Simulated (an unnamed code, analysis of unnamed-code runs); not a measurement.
## V_Si (Si site 2) in SiC (P6_3mc), charge 0

Wanted: the geometry of V_Si (Si site 2) at charge 0 in SiC (P6_3mc), and the states that it brings. We take a cell of 256 host atoms with 1 Si taken out.

Method: plane-wave PAW DFT, PBE; relaxation and single points of a defect supercell, in the unnamed code.

### 1. The structure

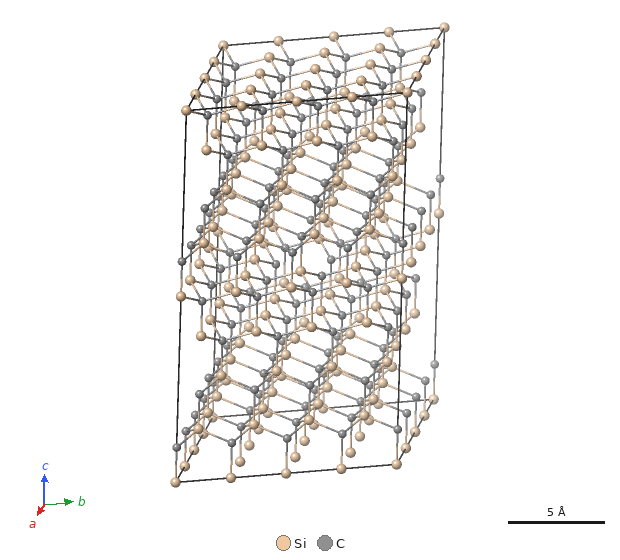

The cell as given, slightly off an axis (silicon light orange, carbon grey). Bonds to atoms that aren't drawn are left out. Some periodic images of atoms are drawn too.

The cell holds 255 atoms: 127 Si and 128 C. Cell: a = 12.377 Å, b = 12.377 Å, c = 20.258 Å, α = 90.0°, β = 90.0°, γ = 120.0°. It derives from SiC (space group P6_3mc). Nearest the centre at fractional (0.333, 0.417, 0.625): C108 at 1.90 Å, C92 at 1.90 Å, C172 at 1.90 Å, C94 at 1.90 Å, Si105 at 3.09 Å, Si26 at 3.09 Å, Si169 at 3.09 Å, Si10 at 3.09 Å.

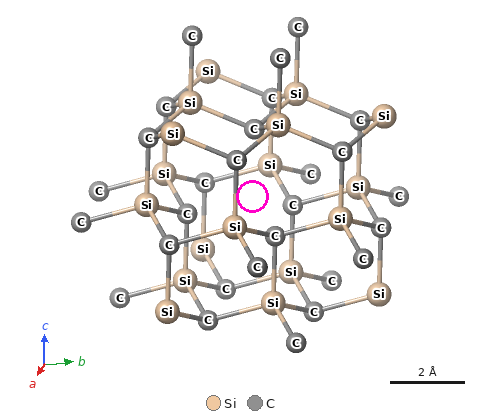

The atoms within 5 Å of the centre. A ring marks the centre wherever it is empty.

Known beforehand: the electronic dielectric constant, (7.02, 7.02, 7.32), and the static one, (10.34, 10.34, 11.03), computed on the host (DFPT, PBE).

The cell's shortest repeat is 12.4 Å.

The run is spin-polarised, with the moment locked to 2 μB.

### 2. Geometry, PBE

Each atom starts 0.05 Å or so off its site in a random direction: a symmetric start keeps its symmetry, and would miss off-centre moves and Jahn–Teller distortions. Forces are taken at the zone centre alone. The moment is locked at 2 μB to get this spin state; other moments, where tried, are runs of their own.

Contents of q0_M2.relax_smeared/input.yaml:

```yaml
crystal:
  lattice:
    - [3.09413765, 3.0e-08, 0.0]
    - [-1.54706885, 2.67960179, 0.0]
    - [0.0, 0.0, 10.12919871]
  atoms:
    - { symbol: Si, position: [0.0, 0.0, 0.49984858] }
    - { symbol: Si, position: [0.33333333, 0.66666667, 0.24990381] }
    - { symbol: Si, position: [0.66666667, 0.33333333, 0.74990381] }
    - { symbol: Si, position: [0.0, 0.0, 0.99984858] }
    - { symbol: C, position: [0.0, 0.0, 0.18730338] }
    - { symbol: C, position: [0.0, 0.0, 0.68730338] }
    - { symbol: C, position: [0.33333333, 0.66666667, 0.43794423] }
    - { symbol: C, position: [0.66666667, 0.33333333, 0.93794423] }
  supercell: [4, 4, 2]
  defects: [{ vacancy: 89 }]
basis:
  ecutwfc: 420
  xc_grid: 2
hamiltonian:
  xc: pbe
kpoints:
  mp_grid: { grid: [1, 1, 1] }
magnetization:
  spin_polarized: true
  initial_magnetization: 2
  spin_locking: { lock_magnetization: hard }
scf:
  occupations: { method: fermi_dirac, width: 0.01 }
  max_iter: 80
output:
  forces: true
  charged_corrections:
    epsilon: [7.02, 7.02, 7.32]
    static_epsilon: [10.34, 10.34, 11.03]
relax:
  f_tol: 0.01
  max_steps: 80
  random_displacement: { amplitude: 0.05, seed: 9947 }
checkpoint:
  write: "../q0_M2.relax_smeared.run"
  compress: false
  write_wavefunctions: true
  write_every: 100000
```

The run is started by

```
$ dft run input.yaml --threads 12 --pin off --max-ram 56524MiB --backend cuda --events-out ev --progress --plain --runs-dir out --max-vram 78GiB
```

Numbers of over 12 decimals in the logs are rounded to 6 here.

Output:

```text
Engine: dft, aarch64-unknown-linux-gnu
[...]
Pseudopotential: Si, paw, valence charge 4, recommended cutoff 420 eV (normal), Si.paw
Pseudopotential: C, paw, valence charge 4, recommended cutoff 420 eV (normal), C.paw
Functional definition: PBE
[...]
Crystal: 255 atoms, lattice volume = 2687.416 Å³
Basis set: ecut = 420 eV, 52633 PW (Γ), exchange–correlation on 180×180×288 points (8 copies of the dense FFT grid, shifted against one another)
Bands: 766, of which v1, the nominal top of the filled ones, is band 510 counted from 1 (509 counted from 0)
[...]
k-points: 1
[...]
Functional: x = pbe(κ = 0.804, μ = 0.219515), c = pbe(β = 0.066725)
[...]
preconditioner: auto → Resta (q_TF=auto, 2.322 Å⁻¹)  ε∞=4.8  [insulator: Δε(μ)=0.323 eV  Ē_g=11.785 eV  σ=0.010 eV  W_gap=1.00  n_scr=572 (ndim 8)  ℏωp=22.9 eV  f_vac=0.000  D(μ)=0.00/eV (n_scr^D=0)   [...]
spin=Collinear: Resta preconditioning applied to the charge; magnetization (m = ρ↑ − ρ↓) channel mixes plain (no charge-response kernel on spin).
SCF iter   2: F=—  HF=-112903.638939 eV  |F-HF|=—  |Δ(HF+E_count)|=   5.33e-1  Δρ=3.86e-3 (↑3.54e-3 ↓3.86e-3)  dr2=1.48e0  dr2_m=5.03e-2  M=2.000 μB ∫|m|=2.801 μB  β_m=0.59  ethr=3.36e-4  ⟨swp⟩=2.0  H [...]
[...]
SCF 2 converged in 9 iterations: F = -112903.293096 eV  dr2 = 3.98e-6
[...]
SCF 4 converged in 10 iterations: F = -112905.516659 eV  dr2 = 5.54e-9
[...]
SCF 6 converged in 3 iterations: F = -112905.521444 eV  dr2 = 7.94e-10
relax step   6: F+E_penalty+E_count = -112905.52144366 eV  Δ(F+E_penalty+E_count) = -7.392e-9 eV  max|allowed force component| = 5.551e-3 eV/Å  Δτ_max = 0.0000 Å  (3 SCF iters, accepted)
[...]
SCF converged after 3 iterations
[...]
```

Run time: 15 s. Hardware: 1 × NVIDIA GB200 with 12 threads of Arm Neoverse V2, shared host; peak memory 3.4 GiB.

The steps of the relaxation:

```
step  energy less that of the first step (eV)  largest force component (eV/Å)
   1                                   0.0000                          2.5187
   3                                  -8.5913                          0.0872
   5                                  -8.6002                          0.0055
   6                                  -8.6002                          0.0056
```

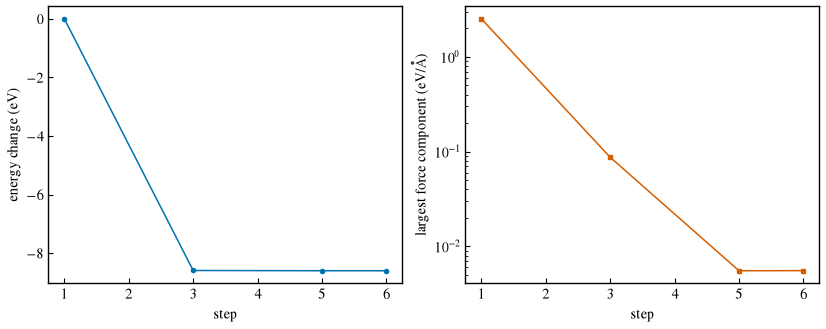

Energy and largest force along the relaxation.

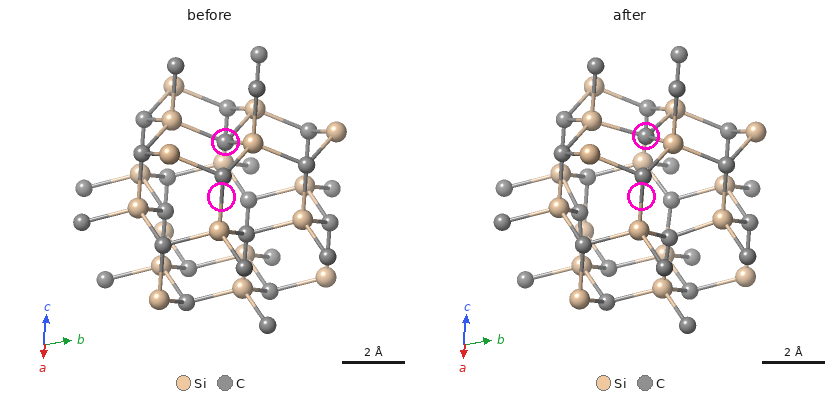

Before and after: the atoms that start within 5 Å of the centre. C94, which moves most, is ringed if it is among them. A ring with no atom in it marks the empty centre.

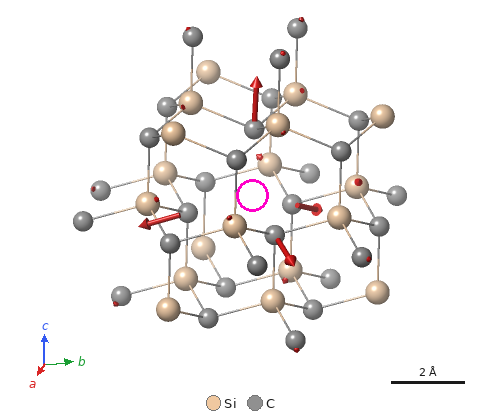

Displacements in the relaxation from the typed sites near the centre, exaggerated; the longest in the cell stands for 0.21 Å. A ring marks the centre wherever it is empty.

The atoms that moved most (Å, from the sites as typed, ahead of the random displacement):

```
 atom      dx      dy      dz  length
  C94  -0.006   0.004   0.210   0.210
  C92  -0.009  -0.188  -0.071   0.201
 C172   0.158   0.102  -0.071   0.201
 C108  -0.160   0.093  -0.065   0.196
Si105   0.026   0.008   0.020   0.034
 Si26   0.006  -0.026   0.020   0.033
 Si99   0.015  -0.009  -0.020   0.027
   C8   0.001  -0.011  -0.018   0.022
```

The largest force component ends at 0.0056 eV/Å, within the tolerance of 0.01 eV/Å. The energy fell by 8.60 eV, counted from the randomly displaced start.

Neighbours of the ideal centre at the end:

```
 atom  distance (Å)
 C108         2.092
 C172         2.096
  C92         2.098
  C94         2.113
Si153         3.082
 Si74         3.083
Si105         3.088
 Si26         3.089
Si168         3.097
Si169         3.097
 Si89         3.098
 Si10         3.099
Si104         3.106
 Si99         3.107
Si163         3.109
 Si84         3.110
```

### 3. Single point on the relaxed structure

The relaxed structure is kept and the sampling changed to a 2×2×2 shifted mesh. This run also reports how far each state near the gap is spread, and the spin density at the nuclei.

The sampling is now a 2×2×2 shifted mesh.

Contents of q0_M2.point/input.yaml:

```yaml
crystal:
  checkpoint: "../q0_M2.relax_smeared.run"
  host: checkpoint
basis:
  ecutwfc: 420
  xc_grid: 2
hamiltonian:
  xc: pbe
kpoints:
  mp_grid: { grid: [2, 2, 2], shift: [0.5, 0.5, 0.5] }
magnetization:
  spin_polarized: true
  initial_magnetization: 2
  spin_locking: { lock_magnetization: hard }
scf:
  occupations: { method: fermi_dirac, width: 0.01 }
  max_iter: 80
output:
  forces: true
  eigenvalues: true
  charged_corrections:
    epsilon: [7.02, 7.02, 7.32]
    static_epsilon: [10.34, 10.34, 11.03]
    defect_position: [0.333333, 0.416667, 0.624952]
  eigenstates: { localisation: true }
  populations: true
  efg: {}
  band_densities: [{ bands: [v1, v1] }, { bands: [c1, c1] }]
  write_density: true
  write_potential: true
  volumetric_format: npy
checkpoint:
  read: "../q0_M2.relax_smeared.run"
  write: "../q0_M2.point.run"
  compress: false
  write_wavefunctions: false
  write_every: 100000
```

Output:

```text
Warning: at least one further symmetry operation maps every atom of the structure, as the run holds it, onto an atom to within 2.54e-5 (fractional), and is not used: no operation is sought that the at [...]
crystal.checkpoint: the structure is that of <dir>, a `relax` run, at its step 6: its result, under pbe at a charge of 0 e; 255 atoms read, 0 with a starting moment; crystal.structure_sha256 for this  [...]
[...]
Crystal: 255 atoms, lattice volume = 2687.416 Å³
Basis set: ecut = 420 eV, 52633 PW (Γ), exchange–correlation on 180×180×288 points (8 copies of the dense FFT grid, shifted against one another)
[...]
SCF iter   1: F=—  HF=-112913.267258 eV  |F-HF|=—  |Δ(HF+E_count)|=         —  Δρ=1.32e-3 (↑1.22e-3 ↓1.32e-3)  dr2=1.76e-1  dr2_m=2.84e-3  M=2.000 μB ∫|m|=3.057 μB  β_m=0.30  ethr=1.60e-5  ⟨swp⟩=12.2  [...]
[...]
SCF iter   2: F=—  HF=-112913.240060 eV  |F-HF|=—  |Δ(HF+E_count)|=   2.72e-2  Δρ=8.16e-4 (↑7.87e-4 ↓8.16e-4)  dr2=5.79e-2  dr2_m=1.95e-3  M=2.000 μB ∫|m|=3.075 μB  β_m=0.50  ethr=1.60e-5  ⟨swp⟩=2.0   [...]
[...]
SCF 1 converged in 10 iterations: F = -112913.233664 eV  dr2 = 6.41e-9
[...]
SCF converged after 10 iterations
[...]
spilling = 0.009737 (of n_electrons = 1020.000000)
--- Band densities, each state counted as filled ---
[...]
```

It took 52 s on 1 × NVIDIA GB200 with 12 threads; peak memory 9.6 GiB; 8.1 min of CPU time.

Under PBE at a 2×2×2 shifted mesh the largest force component on this structure is 0.14 eV/Å, so it isn't at rest in these settings.

States next to the filling edge at the first k-point, on the run's own zero (eigenstates.tsv). The participation number counts the atoms that a state is spread over, of 255; bands count from 0.

```
spin  band  energy (eV)  occupation  participation  largest share on  share
down   503        8.867        1.00          124.3              C108   0.05
down   504        8.892        1.00          172.8               C87   0.01
down   505        8.927        1.00          164.6              C108   0.01
down   506        8.978        1.00          113.6              C108   0.06
down   507        9.042        1.00          185.5              C254   0.01
down   508        9.079        1.00          174.2              C108   0.02
down   509        9.952        0.00           11.4              C108   0.16
down   510       10.422        0.00            5.9               C92   0.29
down   511       10.556        0.00            6.3               C94   0.36
down   512       12.059        0.00          217.4              Si51   0.01
down   513       12.082        0.00          224.5              Si34   0.01
  up   505        8.905        1.00          164.9               C92   0.01
  up   506        8.933        1.00          164.3               C88   0.01
  up   507        9.010        1.00          161.0              C172   0.03
  up   508        9.054        1.00          172.6              C196   0.01
  up   509        9.269        1.00            9.3               C92   0.24
  up   510        9.424        1.00            8.9               C94   0.30
  up   511       10.037        0.00            4.1              C108   0.48
  up   512       12.055        0.00          214.5             Si178   0.01
  up   513       12.075        0.00          225.8               Si2   0.01
  up   514       12.209        0.00          245.5             Si241   0.01
  up   515       12.236        0.00          164.3              Si50   0.01
```

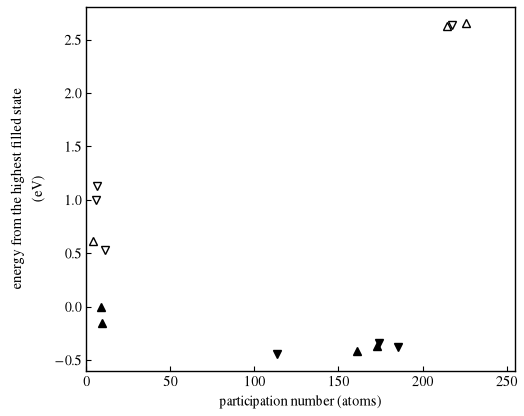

States next to the filling edge at the first k-point: energy against spread. Filled marks are occupied, open marks empty; triangles up and down are the spins.

Under PBE at the first k-point of a 2×2×2 shifted mesh, the highest filled state is spin up, spread over 9 of 255 atoms, and the lowest empty one, 0.53 eV above it, is spin down, spread over 11 of 255 atoms.

The largest moments in the atoms' spheres: C94 0.35, C92 0.34, C172 0.34, C108 -0.20, C252 0.03, C13 0.03 μB.

Isotropic hyperfine couplings from the contact spin densities (Fermi contact term with core polarisation, no dipolar part), the largest:

```
 atom  isotope  distance from the centre (Å)  contact spin density (e/Å³)  A (MHz)
  C94      13C                          2.11                        0.529     44.1
 C172      13C                          2.10                        0.514     42.8
  C92      13C                          2.10                        0.514     42.8
 C108      13C                          2.09                       -0.195    -16.2
 Si74     29Si                          3.08                       -0.184     12.1
Si153     29Si                          3.08                       -0.184     12.1
 Si89     29Si                          3.10                       -0.181     11.9
Si168     29Si                          3.10                       -0.181     11.9
Si104     29Si                          3.11                       -0.176     11.6
 Si84     29Si                          3.11                       -0.162     10.7
```

### 4. Results

| Property | Result |
| --- | --- |
| charge | 0 |
| total moment | 2.00 μB, locked in the input |
| energy gained in the first finished relaxation of this state as set up | 8.60 eV, from the randomly displaced start |
| largest displacement from the ideal sites | 0.21 Å |
| atoms nearest to the centre | C 2.09, C 2.10, C 2.10, C 2.11, Si 3.08, Si 3.08, Si 3.09, Si 3.09, Si 3.10, Si 3.10, Si 3.10, Si 3.10, Si 3.11, Si 3.11 Å |
| highest filled state at the first k-point | spin up, spread over 9 of 255 atoms |
| lowest empty state at the first k-point | 0.53 eV above it, spin down, spread over 11 of 255 atoms |
| largest contact hyperfine coupling | 44 MHz (13C, C94) |

What this shows: At charge 0 the cell relaxes by 8.60 eV from its start (a figure that depends in part on that start) in its first finished relaxation; after the last one (PBE) atoms stand up to 0.21 Å from the ideal sites; at the first k-point the highest filled state is spread over 9 of 255 atoms and the lowest empty one lies 0.53 eV above it. place-levels (PBE) holds charge 0 at 2 μB, and puts (0/−1) at 0.65 eV above the valence top, with a gap of 2.23 eV. The energy fell by 8.600 eV from the randomly displaced start; against the sites as typed, C94 ends farthest off, by 0.21 Å. What this leaves open: PBE makes the gap too small and tends to spread out bound carriers; force components of up to 0.14 eV/Å remain in a run at the final settings.

[Logs are printed without paths, hosts, clocks, repeated set-up lines and the standing remarks that a program may print on its own settings, such as how far it seeks lower states.]

[Hosts, paths, dates, database ids (printed as entryN), source tags and the programs' standing remarks are cut or masked in the printed files.]

[A defect's name tells the site on which it was built; relaxed atoms can leave that site.]

[For some hosts the program warned that the k-mesh of the response run may be too coarse for force constants and the static dielectric constant; such warnings are not shown here.]
